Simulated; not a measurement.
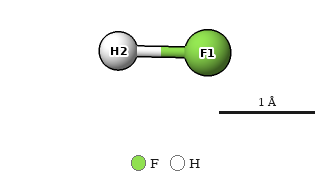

*The structure as given in the input (ball-and-stick view, seen at a tilt; atoms are numbered from 1 in the order of the input).*

Bond lengths as drawn: F–H 0.94 Å.

**Geometry relaxation, with input and output: HF**

- system: HF
- method: RKS PBE0-D4/def2-TZVP

Figures and captions count atoms from 1; the log counts them from 0 in places.

Input file
```yaml
crystal:
  periodic: [false, false, false]
  atoms:
    - {symbol: F, position_ang: [0.307398, 0.105013, -2.531632]}
    - {symbol: H, position_ang: [0.647854, -0.205806, -1.710404]}
basis:
  gaussian: {orbitals: def2-TZVP}
hamiltonian: {xc: pbe0, dispersion: d4}
relax: {f_tol: 0.005, max_steps: 200}
```

Command:
```bash
dft run in.yaml --threads 4 --pin off --events-out ev --progress --plain --max-ram 9574MiB
```

Log
```
Functional definition: PBE0
  name "PBE0"
  cite "Adamo & Barone, J. Chem. Phys. 110, 6158 (1999) doi:10.1063/1.478522"
  cite "Perdew, Burke & Ernzerhof, Phys. Rev. Lett. 77, 3865 (1996) doi:10.1103/PhysRevLett.77.3865"
  parent pbe
  parameter a = 0.25
  parameter kappa = 0.804
  parameter beta = 0.06672455060314922
  exchange = (1 - a)*pbe_x(kappa = kappa, mu = beta*pi^2/3) + a*exact_x
  correlation = pbe_c(beta = beta)
200 factors; their error is unknown
mean field evaluation 1: about -2730.4053 eV, gradient 3.1e1 eV
mean field evaluation 2: about -2729.0635 eV, gradient 4.6e1 eV
mean field evaluation 4: about -2731.7754 eV, gradient 1.3e-1 eV
mean field evaluation 8: about -2731.7881 eV, gradient 1.1e-2 eV
mean field -2731.78810087 eV, -100.3913610344 hartree, gradient 6.8e-6 eV, S^2 0.000000; 0 other end points of the search recorded, 0 dependent functions left out
the calculation of the forces begins
reference -2731.78810962 eV, -100.3913613559 hartree; 5, 5 occupied and 32, 32 virtual orbitals, 200 factors
relax step   1: F+E_penalty+E_count = -2731.78962127 eV  Δ(F+E_penalty+E_count) = +0.000e0 eV  max|allowed force component| = 1.063e0 eV/Å  Δτ_max = 0.0000 Å  (21 SCF iters, accepted)
these checks for a lower state are left out or cut short: starts, cluster_reference, orbital_swaps, neighbouring_geometries, increment
200 factors; their error is unknown
mean field evaluation 16: about -2731.7884 eV, gradient 3.1e-3 eV
mean field -2731.80104748 eV, -100.3918368136 hartree, gradient 2.4e-5 eV, S^2 0.000000; 0 other end points of the search recorded, 0 dependent functions left out
the calculation of the forces begins
reference -2731.80105598 eV, -100.3918371262 hartree; 5, 5 occupied and 32, 32 virtual orbitals, 200 factors
relax step   2: F+E_penalty+E_count = -2731.80256230 eV  Δ(F+E_penalty+E_count) = -1.294e-2 eV  max|allowed force component| = 2.424e-1 eV/Å  Δτ_max = 0.0085 Å  (25 SCF iters, accepted)
these checks for a lower state are left out or cut short: starts, cluster_reference, orbital_swaps, neighbouring_geometries, increment
200 factors; their error is unknown
mean field -2731.80169786 eV, -100.3918607148 hartree, gradient 2.5e-5 eV, S^2 0.000000; 0 other end points of the search recorded, 0 dependent functions left out
the calculation of the forces begins
reference -2731.80170630 eV, -100.3918610248 hartree; 5, 5 occupied and 32, 32 virtual orbitals, 200 factors
relax step   3: F+E_penalty+E_count = -2731.80321107 eV  Δ(F+E_penalty+E_count) = -6.488e-4 eV  max|allowed force component| = 1.423e-2 eV/Å  Δτ_max = 0.0025 Å  (25 SCF iters, accepted)
these checks for a lower state are left out or cut short: starts, cluster_reference, orbital_swaps, neighbouring_geometries, increment
200 factors; their error is unknown
mean field evaluation 32: about -2731.7890 eV, gradient 2.0e-5 eV
mean field -2731.80169947 eV, -100.3918607737 hartree, gradient 2.5e-5 eV, S^2 0.000000; 0 other end points of the search recorded, 0 dependent functions left out
the calculation of the forces begins
reference -2731.80170791 eV, -100.3918610838 hartree; 5, 5 occupied and 32, 32 virtual orbitals, 200 factors
relax step   4: F+E_penalty+E_count = -2731.80321280 eV  Δ(F+E_penalty+E_count) = -1.730e-6 eV  max|allowed force component| = 6.518e-3 eV/Å  Δτ_max = 0.0002 Å  (25 SCF iters, accepted)
these checks for a lower state are left out or cut short: starts, cluster_reference, orbital_swaps, neighbouring_geometries, increment
200 factors; their error is unknown
mean field -2731.80169997 eV, -100.3918607921 hartree, gradient 2.5e-5 eV, S^2 0.000000; 0 other end points of the search recorded, 0 dependent functions left out
the calculation of the forces begins
reference -2731.80170840 eV, -100.3918611022 hartree; 5, 5 occupied and 32, 32 virtual orbitals, 200 factors
relax step   5: F+E_penalty+E_count = -2731.80321326 eV  Δ(F+E_penalty+E_count) = -4.604e-7 eV  max|allowed force component| = 3.093e-6 eV/Å  Δτ_max = 0.0001 Å  (25 SCF iters, accepted)
200 factors; their error is unknown
mean field evaluation 64: about -2731.8017 eV, gradient 1.7e-4 eV
```

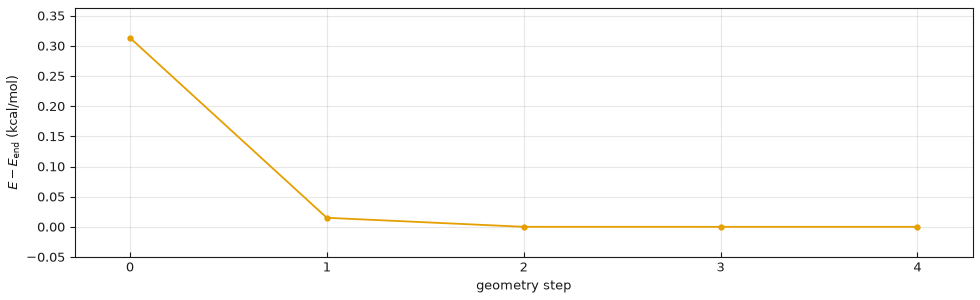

*Progress of the relaxation, step by step (the first geometry is step 0 here and step 1 in the log).*

After 4 geometry steps the energy has fallen by 0.31 kcal/mol. The largest force component goes from 1.1 to under 0.0001 eV/Å. The largest moves after the best rigid fit, 0.011 Å, are those of F1 and H2. Largest moves by element: H 0.011 Å, F 0.011 Å. Among the contacts that change: F1–H2 0.942 → 0.920 Å. (Atoms are counted from 1 in the order of the input.)

```
mean field -2731.80169997 eV, -100.3918607921 hartree, gradient 2.5e-5 eV, S^2 0.000000; 1 other end points of the search recorded, 0 dependent functions left out
the calculation of the forces begins
reference -2731.80170840 eV, -100.3918611022 hartree; 5, 5 occupied and 32, 32 virtual orbitals, 200 factors
Total energy: -2731.80322170 eV, -100.3919167147 hartree
Atom 0 at     0.311324     0.101429    -2.522163 Å, force     0.000001    -0.000001     0.000003 eV/Å
Atom 1 at     0.643928    -0.202222    -1.719873 Å, force    -0.000001     0.000001    -0.000003 eV/Å
Dipole moment:     0.144900    -0.132287     0.349520 e Å
```

Trajectory as extended XYZ (Å, eV, eV/Å), 5 frames, from step=1 to step=5
```
2
Properties=species:S:1:pos:R:3:forces:R:3 step=1 energy=-2731.78962
F     0.3074    0.1050   -2.5316    0.4408  -0.4025   1.0633
H     0.6479   -0.2058   -1.7104   -0.4408   0.4025  -1.0633
2
Properties=species:S:1:pos:R:3:forces:R:3 step=2 energy=-2731.80256
F     0.3105    0.1022   -2.5242    0.1005  -0.0917   0.2424
H     0.6448   -0.2030   -1.7178   -0.1005   0.0917  -0.2424
2
Properties=species:S:1:pos:R:3:forces:R:3 step=3 energy=-2731.80321
F     0.3114    0.1014   -2.5220   -0.0059   0.0054  -0.0142
H     0.6439   -0.2022   -1.7200    0.0059  -0.0054   0.0142
2
Properties=species:S:1:pos:R:3:forces:R:3 step=4 energy=-2731.80321
F     0.3113    0.1014   -2.5222    0.0027  -0.0025   0.0065
H     0.6440   -0.2022   -1.7198   -0.0027   0.0025  -0.0065
2
Properties=species:S:1:pos:R:3:forces:R:3 step=5 energy=-2731.80321
F     0.3113    0.1014   -2.5222    0.0000   0.0000   0.0000
H     0.6439   -0.2022   -1.7199    0.0000   0.0000   0.0000
```

Results in brief

```json
{"quantity": "outcome", "value": "converged"}
{"quantity": "total energy", "value": "−2731.8032 eV"}
{"quantity": "mean-field energy", "value": "−2731.8017 eV"}
{"quantity": "dispersion energy", "value": "−0.0015 eV"}
{"quantity": "SCF solution under orbital rotations", "value": "stable"}
{"quantity": "largest force (length of the vector) at the end", "value": "under 0.001 eV/Å"}
{"quantity": "dipole moment", "value": "1.93 D"}
{"quantity": "hardware", "value": "4 threads of Arm Neoverse V2, 23 GiB of memory available, shared host"}
{"quantity": "peak memory", "value": "0.42 GiB"}
```

The PBE0-D4/def2-TZVP relaxation behind this (2 atoms in its input) took 0.5 s of wall time on 4 threads of Arm Neoverse V2. The machine was shared, and the program was a development build.
